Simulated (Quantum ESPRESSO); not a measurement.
**CaF2 (Fluorite): zone-centre phonons**

Which modes does CaF2 (Fluorite) have at the zone centre?

Method: DFT PBE, scalar-relativistic, plane waves, PseudoDojo norm-conserving pseudopotentials, in Quantum ESPRESSO 7.5.

The experiments to compare with:

For CaF2, fluorite (Bridgman-grown crystal machined into a cylinder, 15 K), “Microwave characterisation of CaF2 at cryogenic temperatures using a dielectric resonator technique” (2012, arxiv:1209.0110) gives, by TE011 dielectric resonator: static dielectric constant (real relative permittivity at 29.25 GHz, 15 K) 6.483 ± 0.026 [Microwave value at 29.25 GHz; abstract gives 6.484 at 15 K; uncertainty dominated by …].

**1. Starting point**

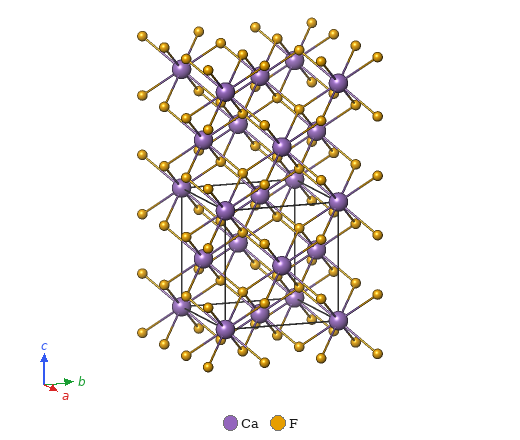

The cell as given, slightly off an axis (calcium purple, fluorine orange). 1×1×2 cells are drawn. This picture shows the conventional cell, with its axes. Some periodic images of atoms are drawn too.

**2. A probe with smearing**

A cheap run with smearing and empty bands tells whether the crystal has a gap, which decides between fixed occupations and smearing later on.

Input file probe.in:

```
 &control
    calculation='scf',
    prefix='x',
    outdir='./tmp',
    pseudo_dir='./pseudo',
    tprnfor=.true.,
    tstress=.true.,
    verbosity='high',
 /
 &system
    ibrav=2,
    celldm(1)=10.32168409,
    nat=3,
    ntyp=2,
    ecutwfc=92.0,
    occupations='smearing',
    smearing='gaussian',
    degauss=0.01,
 /
 &electrons
    conv_thr=1.0d-07,
    mixing_beta=0.7,
    electron_maxstep=100,
 /
ATOMIC_SPECIES
 Ca     40.0780  Ca.upf
 F      18.9984  F.upf
ATOMIC_POSITIONS crystal
 Ca     0.000000000   0.000000000   0.000000000
 F      0.750000000   0.750000000   0.750000000
 F      0.250000000   0.250000000   0.250000000
K_POINTS automatic
 6 6 6 0 0 0
```

On the command line:

```
> OMP_NUM_THREADS=1 mpirun -n 4 pw.x -nk 4 -in probe.in > probe.out
```

The program printed:

```text
[banners, grids, parts of the stress and lines that vanish by symmetry left out]
Program PWSCF v.7.5
     bravais-lattice index     =            2
     lattice parameter (alat)  =      10.3217  a.u.
[...]
kinetic-energy cutoff     =      92.0000  Ry
     charge density cutoff     =     368.0000  Ry
     scf convergence threshold =      1.0E-07
[...]
Exchange-correlation= PBE
                           (   1   4   3   4   0   0   0)
[...]
48 Sym. Ops., with inversion, found
[...]
(     0          1          0      )
                  (     0          0          1      )
[...]
(  0.0000000  1.0000000  0.0000000 )
                  (  0.0000000  0.0000000  1.0000000 )
[...]
(     1          0         -1      )
                  (     0          0         -1      )
[...]
(     0          1         -1      )
                  (     0          1          0      )
[...]
( -1.0000000  0.0000000  0.0000000 )
                  (  0.0000000  1.0000000  0.0000000 )
[...]
number of k points=    16  Gaussian smearing, width (Ry)=  0.0100
[...]
End of self-consistent calculation
[...]
the Fermi energy is     9.7394 ev
!    total energy              =    -176.57106807 Ry
[...]
convergence has been achieved in   8 iterations
[...]
atom    1 type  1   force =     0.00000000    0.00000000    0.00000000
     atom    2 type  2   force =    -0.00000000   -0.00000000    0.00000000
     atom    3 type  2   force =     0.00000000    0.00000000    0.00000000
[...]
Total force =     0.000000     Total SCF correction =     0.000000
[...]
total   stress  (Ry/bohr**3)                   (kbar)     P=       19.07
[...]
XML data file, charge density, pseudopotentials, collected wavefunctions

   JOB DONE.
```

Elapsed: 4.6 s, on 4 MPI ranks of Intel Xeon 6975P-C (Granite Rapids), shared host; 17 s of CPU time.

This step gave:

```yaml
volume_per_atom: 13.58 Å³
pressure: 1.907 GPa
gap_on_the_k_mesh: 7.332 eV
```

A gap of 7.3 eV opens on this mesh, so the crystal is taken as an insulator; the start stands at 1.9 GPa.

**3. Relaxing the cell and atoms**

The relaxation runs at a cutoff a fifth above that of the response, since stress converges more slowly with the basis than frequencies do. Forces and stress are brought to rest with tight thresholds.

Input file relax.in:

```
 &control
    calculation='vc-relax',
    prefix='x',
    outdir='./tmp',
    pseudo_dir='./pseudo',
    tprnfor=.true.,
    tstress=.true.,
    forc_conv_thr=2.0d-05,
    etot_conv_thr=1.0d-07,
    nstep=40,
 /
 &system
    ibrav=2,
    celldm(1)=10.32168409,
    nat=3,
    ntyp=2,
    ecutwfc=110,
    occupations='fixed',
    nbnd=14,
 /
 &electrons
    conv_thr=1.0d-11,
    mixing_beta=0.7,
    electron_maxstep=100,
 /
 &ions
 /
 &cell
    press_conv_thr=0.2,
 /
ATOMIC_SPECIES
 Ca     40.0780  Ca.upf
 F      18.9984  F.upf
ATOMIC_POSITIONS crystal
 Ca     0.000000000   0.000000000   0.000000000
 F      0.750000000   0.750000000   0.750000000
 F      0.250000000   0.250000000   0.250000000
K_POINTS automatic
 8 8 8 0 0 0
```

On the command line:

```
> OMP_NUM_THREADS=1 mpirun -n 4 pw.x -nk 4 -in relax.in > relax.out
```

The program printed:

```text
[banners, grids, parts of the stress and lines that vanish by symmetry left out]
[banner, memory and clock lines left out]
Program PWSCF v.7.5

[...]
kinetic-energy cutoff     =     110.0000  Ry
     charge density cutoff     =     440.0000  Ry
     scf convergence threshold =      1.0E-11
[...]
energy convergence thresh.=      1.0E-07
     force convergence thresh. =      2.0E-05
     press convergence thresh. =      2.0E-01
     Exchange-correlation= PBE
                           (   1   4   3   4   0   0   0)
[...]
48 Sym. Ops., with inversion, found
[...]
number of k points=    29
[...]
End of self-consistent calculation
[...]
highest occupied, lowest unoccupied level (ev):     3.3971   10.7284
!    total energy              =    -176.57110901 Ry
[...]
convergence has been achieved in  11 iterations
[...]
atom    1 type  1   force =     0.00000000    0.00000000    0.00000000
     atom    2 type  2   force =     0.00000000    0.00000000    0.00000000
     atom    3 type  2   force =     0.00000000    0.00000000    0.00000000
     Total force =     0.000000     Total SCF correction =     0.000000
[...]
total   stress  (Ry/bohr**3)                   (kbar)     P=       18.85
[...]
number of bfgs steps    =   0
[...]
CELL_PARAMETERS (alat= 10.32168409)
[...]
ATOMIC_POSITIONS (crystal)
Ca               0.0000000000        0.0000000000        0.0000000000
F                0.7500000000        0.7500000000        0.7500000000
F                0.2500000000        0.2500000000        0.2500000000
[...]
New effective cutoffs (rho, wfc):  437.05  109.29
[...]
End of self-consistent calculation
[...]
highest occupied, lowest unoccupied level (ev):     3.3047   10.5784
!    total energy              =    -176.57137490 Ry
[...]
convergence has been achieved in   8 iterations
[...]
atom    1 type  1   force =    -0.00000000   -0.00000000    0.00000000
     atom    2 type  2   force =     0.00000000   -0.00000000    0.00000000
     atom    3 type  2   force =    -0.00000000    0.00000000   -0.00000000
     Total force =     0.000000     Total SCF correction =     0.000000
[...]
total   stress  (Ry/bohr**3)                   (kbar)     P=       10.74
[...]
number of bfgs steps    =   1
[...]
CELL_PARAMETERS (alat= 10.32168409)
[...]
ATOMIC_POSITIONS (crystal)
Ca               0.0000000000        0.0000000000       -0.0000000000
[...]
New effective cutoffs (rho, wfc):  434.00  108.52
[...]
End of self-consistent calculation
[...]
highest occupied, lowest unoccupied level (ev):     3.2045   10.4155
!    total energy              =    -176.57150367 Ry
[...]
convergence has been achieved in  11 iterations
[...]
atom    1 type  1   force =     0.00000000    0.00000000    0.00000000
     atom    2 type  2   force =    -0.00000000   -0.00000000   -0.00000000
     atom    3 type  2   force =     0.00000000   -0.00000000    0.00000000
     Total force =     0.000000     Total SCF correction =     0.000000
[...]
total   stress  (Ry/bohr**3)                   (kbar)     P=        2.25
[...]
number of bfgs steps    =   2
[...]
CELL_PARAMETERS (alat= 10.32168409)
[...]
ATOMIC_POSITIONS (crystal)
[...]
New effective cutoffs (rho, wfc):  433.19  108.32
[...]
End of self-consistent calculation
[...]
highest occupied, lowest unoccupied level (ev):     3.1781   10.3725
!    total energy              =    -176.57150979 Ry
[...]
convergence has been achieved in   9 iterations
[...]
atom    1 type  1   force =     0.00000000    0.00000000   -0.00000000
     atom    2 type  2   force =    -0.00000000   -0.00000000    0.00000000
     atom    3 type  2   force =    -0.00000000   -0.00000000   -0.00000000
     Total force =     0.000000     Total SCF correction =     0.000000
[...]
total   stress  (Ry/bohr**3)                   (kbar)     P=        0.05
[...]
number of bfgs steps    =   3
[...]
small trust_radius: resetting bfgs history
[...]
CELL_PARAMETERS (alat= 10.32168409)
[...]
ATOMIC_POSITIONS (crystal)
[...]
New effective cutoffs (rho, wfc):  433.18  108.32
[...]
End of self-consistent calculation
[...]
highest occupied, lowest unoccupied level (ev):     3.1778   10.3721
!    total energy              =    -176.57150979 Ry
[...]
convergence has been achieved in   4 iterations
[...]
atom    1 type  1   force =     0.00000000    0.00000000    0.00000000
     atom    2 type  2   force =     0.00000000    0.00000000   -0.00000000
     atom    3 type  2   force =     0.00000000    0.00000000    0.00000000
     Total force =     0.000000     Total SCF correction =     0.000000
[...]
total   stress  (Ry/bohr**3)                   (kbar)     P=        0.03
[...]
bfgs converged in   5 scf cycles and   4 bfgs steps
[...]
End of BFGS Geometry Optimization
     Final enthalpy           =    -176.5715097914 Ry
     File ./tmp/x.bfgs deleted, as requested
[...]
CELL_PARAMETERS (alat= 10.32168409)
[...]
ATOMIC_POSITIONS (crystal)
[...]
F                0.7500000000        0.7500000000        0.7500000000
F                0.2500000000        0.2500000000        0.2500000000
[...]
Final scf calculation at the relaxed structure.
[...]
kinetic-energy cutoff     =     110.0000  Ry
     charge density cutoff     =     440.0000  Ry
     scf convergence threshold =      1.0E-13
[...]
press convergence thresh. =      2.0E-01
     Exchange-correlation= PBE
                           (   1   4   3   4   0   0   0)
[...]
48 Sym. Ops., with inversion, found
[...]
number of k points=    29
[...]
c_bands:  1 eigenvalues not converged
     c_bands:  1 eigenvalues not converged
     c_bands:  1 eigenvalues not converged
     c_bands:  1 eigenvalues not converged
     c_bands:  1 eigenvalues not converged
     c_bands:  2 eigenvalues not converged
[...]
End of self-consistent calculation
[...]
highest occupied, lowest unoccupied level (ev):     3.1778   10.3721
!    total energy              =    -176.57151037 Ry
[...]
convergence has been achieved in  13 iterations
[...]
atom    1 type  1   force =    -0.00000000   -0.00000000    0.00000000
     atom    2 type  2   force =     0.00000000    0.00000000    0.00000000
     atom    3 type  2   force =    -0.00000000    0.00000000    0.00000000
     Total force =     0.000000     Total SCF correction =     0.000000
[...]
total   stress  (Ry/bohr**3)                   (kbar)     P=        0.03
[...]
XML data file, charge density, pseudopotentials, collected wavefunctions
```

The job ended after 47 s (4 MPI ranks; 3.1 min of CPU time).

Step by step:

```csv
step,energy less that of the first step (eV),largest force (eV/Å),pressure (GPa),volume (Å³)
1,0.0000,0.0000,1.89,40.74
2,-0.0036,0.0000,1.07,41.13
3,-0.0054,0.0000,0.23,41.57
4,-0.0055,0.0000,0.01,41.68
5,-0.0055,0.0000,0.00,41.68
6,-0.0055,0.0000,0.00,41.68
```

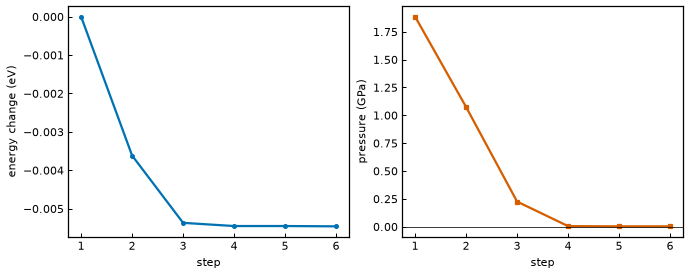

Energy and pressure along the relaxation.

```csv
"conventional cell, symmetrised",before,after,change
a (Å),5.462,5.504,+0.8 %
b (Å),5.462,5.504,+0.8 %
c (Å),5.462,5.504,+0.8 %
volume (Å³/atom),13.58,13.89,+2.3 %
```

The relaxed structure:

```cif
data_structure
_symmetry_space_group_name_H-M 'P 1'
_symmetry_Int_Tables_number 1
_cell_length_a 3.8919
_cell_length_b 3.8919
_cell_length_c 3.8919
_cell_angle_alpha 60.000
_cell_angle_beta 60.000
_cell_angle_gamma 60.000
_cell_volume 41.68
loop_
_atom_site_label
_atom_site_type_symbol
_atom_site_fract_x
_atom_site_fract_y
_atom_site_fract_z
_atom_site_occupancy
Ca1 Ca 0.00000 0.00000 0.00000 1
F2 F 0.75000 0.75000 0.75000 1
F3 F 0.25000 0.25000 0.25000 1
```

The last row of the table of steps is pw.x's closing run on a basis chosen anew for the final cell, so its energy can jump.

This step gave:

| Quantity | Value |
| --- | --- |
| volume per atom | 13.89 Å³ |
| pressure | 0.003000 GPa |
| gap on the k-mesh | 7.194 eV |

The volume changes by +2.3 % from the cell with which this run began.

**4. Ground state**

The response is built on this ground state, so it is converged far tighter than an energy would need. With a gap, occupations are fixed, which also allows the response to an electric field.

Input file scf.in:

```
 &control
    calculation='scf',
    prefix='x',
    outdir='./tmp',
    pseudo_dir='./pseudo',
    tprnfor=.true.,
    tstress=.true.,
 /
 &system
    ibrav=2,
    celldm(1)=10.4009056,
    nat=3,
    ntyp=2,
    ecutwfc=92.0,
    occupations='fixed',
    nbnd=14,
 /
 &electrons
    conv_thr=1.0d-12,
    mixing_beta=0.7,
    electron_maxstep=100,
 /
ATOMIC_SPECIES
 Ca     40.0780  Ca.upf
 F      18.9984  F.upf
ATOMIC_POSITIONS crystal
 Ca     0.000000000   0.000000000   0.000000000
 F      0.750000000   0.750000000   0.750000000
 F      0.250000000   0.250000000   0.250000000
K_POINTS automatic
 8 8 8 0 0 0
```

On the command line:

```
> OMP_NUM_THREADS=1 mpirun -n 4 pw.x -nk 4 -in scf.in > scf.out
```

The program printed:

```text
[banners, grids, parts of the stress and lines that vanish by symmetry left out]
[banner, memory and clock lines left out]
Program PWSCF v.7.5

[...]
kinetic-energy cutoff     =      92.0000  Ry
     charge density cutoff     =     368.0000  Ry
     scf convergence threshold =      1.0E-12
[...]
Exchange-correlation= PBE
                           (   1   4   3   4   0   0   0)
[...]
48 Sym. Ops., with inversion, found
[...]
number of k points=    29
[...]
End of self-consistent calculation
[...]
highest occupied, lowest unoccupied level (ev):     3.1778   10.3721
!    total energy              =    -176.57146975 Ry
[...]
convergence has been achieved in  12 iterations
[...]
atom    1 type  1   force =     0.00000000    0.00000000    0.00000000
     atom    2 type  2   force =     0.00000000    0.00000000    0.00000000
     atom    3 type  2   force =     0.00000000    0.00000000    0.00000000
     Total force =     0.000000     Total SCF correction =     0.000000
[...]
total   stress  (Ry/bohr**3)                   (kbar)     P=       -0.05
[...]
XML data file, charge density, pseudopotentials, collected wavefunctions
```

Elapsed: 8.5 s, on 4 MPI ranks; 33 s of CPU time.

Read from the output:

```yaml
pressure: -0.005 GPa
```

The cell stands at -0.005 GPa, close enough for phonons.

(Continued in part 2 of 5.)

[Host names and launcher messages were left out of these logs when they were recorded.]

[Logs are printed without paths, hosts, clocks, repeated set-up lines and the standing remarks that a program may print on its own settings, such as how far it seeks lower states.]

[Hosts, paths, dates, database ids (printed as entryN), source tags and the programs' standing remarks are cut or masked in the printed files.]
